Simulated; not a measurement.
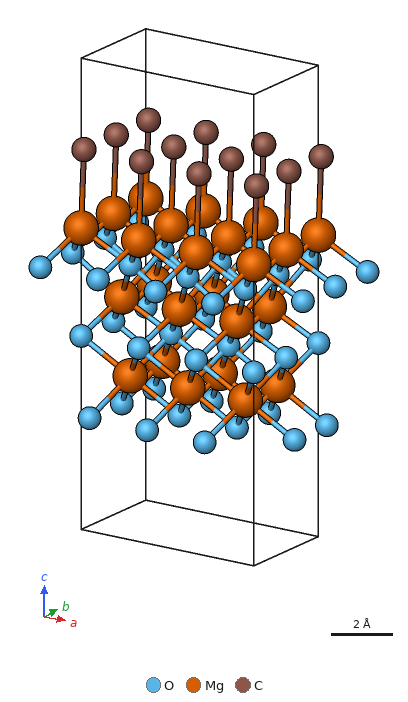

Fig. 1: The structure (ball-and-stick view of the 3 × 2 repeat of the cell, with the vacuum cut short, seen slightly off an axis; bonded neighbours outside the cell are drawn too). An atom can appear more than once, as a periodic image.

Mg$_{3}$CO$_{3}$: single-point calculation (part 1 of 3)

System: Mg$_{3}$CO$_{3}$ (slab, 7 atoms in the cell).
Method: DFT PBE, scalar-relativistic, plane waves, PAW, PAW set soft_1, spin-polarised.

The structure derives from an entry of the Crystallography Open Database. Figures and captions count atoms from 1; the log counts them from 0 in places.

**The input**
```yaml
crystal:
  lattice:
    - [3.0085896345, 0.0, 0.0]
    - [-1.5042948172, 2.605515053, 0.0]
    - [0.0, 0.0, 23.0789991983]
  atoms:
    - { symbol: O, position: [0.3333333333, 0.6666666667, 0.1733177408] }
    - { symbol: Mg, position: [0.6666666667, 0.3333333333, 0.2265371878] }
    - { symbol: O, position: [0.0, 0.0, 0.2797566348] }
    - { symbol: Mg, position: [0.3333333333, 0.6666666667, 0.3281901435] }
    - { symbol: O, position: [0.6666666667, 0.3333333333, 0.3878522578] }
    - { symbol: Mg, position: [0.0, 0.0, 0.4367173425] }
    - { symbol: C, position: [0.1111111111, -0.1111111111, 0.5550067006], spin: 2.0 }
basis:
  ecutwfc: 420
kpoints:
  mp_grid: { grid: [9, 9, 1] }
hamiltonian:
  xc: pbe
  pseudopotentials: { kind: paw, paw: { folder: soft_1 } }
scf:
  occupations: { method: gaussian, width: 0.05 }
output:
  forces: true
  eigenvalues: true
  populations: true
  write_density: true
  write_potential: true
  elf: true
  volumetric_format: npy
magnetization:
  spin_polarized: true
efield:
  axis: 3
  dipole_correction: true
  ramp_width: 0.04
```

Hardware: 2 threads of AMD EPYC (Zen 5), 32 GiB of memory available, shared host.

Command:
```bash
dft run input.yaml --threads 2 --pin off --max-ram 6144MiB --backend cpu --events-out ev --progress --plain --runs-dir out
```

**Log**
```
Engine: dft, x86_64-unknown-linux-gnu
Pseudopotentials: kind: paw
Pseudopotential: O, paw, valence charge 6, recommended cutoff 420 eV (normal), [file]
Pseudopotential: Mg, paw, valence charge 10, recommended cutoff 420 eV (normal), [file]
Pseudopotential: C, paw, valence charge 4, recommended cutoff 420 eV (normal), [file]
Functional definition: PBE
  parameter kappa = 0.804
  parameter beta = 0.06672455060314922
  exchange = pbe_x(kappa = kappa, mu = beta*pi^2/3)
  correlation = pbe_c(beta = beta)
Crystal: 7 atoms, lattice volume = 180.915 Å³
Basis set: ecut = 420 eV, 3413 PW (Γ), exchange–correlation on 48×48×320 points (8 copies of the dense FFT grid, shifted against one another)
Bands: 34, of which v1, the nominal top of the filled ones, is band 26 counted from 1 (25 counted from 0)
Symmetry: 2 space group operations
k-points: 25 of 81 (time reversal used)
Non-local potential: O, projectors of the file, l = 0: 2, l = 1: 2, l = 2: 1
Non-local potential: Mg, projectors of the file, l = 0: 3, l = 1: 2, l = 2: 1
Non-local potential: C, projectors of the file, l = 0: 2, l = 1: 2, l = 2: 1
PAW form: soft (Blöchl's): semilocal exchange-correlation on the pseudo side does not see the compensation charge
PAW one-centre angular grid: O, 110 points (default); XC on 64 Gauss nodes
PAW one-centre angular grid: Mg, 110 points (default); XC on 64 Gauss nodes
PAW one-centre angular grid: C, 110 points (default); XC on 64 Gauss nodes
Initial density: superposition of atomic densities (neutral atoms: chi_scale 0, normalization atom)
Starting moments: Σ|m| = 2 μB on 1 of 7 sites
Initial wavefunctions: pseudopotential atomic-orbital guess
Functional: x = pbe(κ = 0.804, μ = 0.2195149727645171), c = pbe(β = 0.06672455060314922)
```

Cost: the PBE single point behind this (7 atoms in its input) needed 17 s of wall time on 2 threads of AMD EPYC 9R45 (Zen 5). The machine was shared, so the time is rough. The program was a development build.
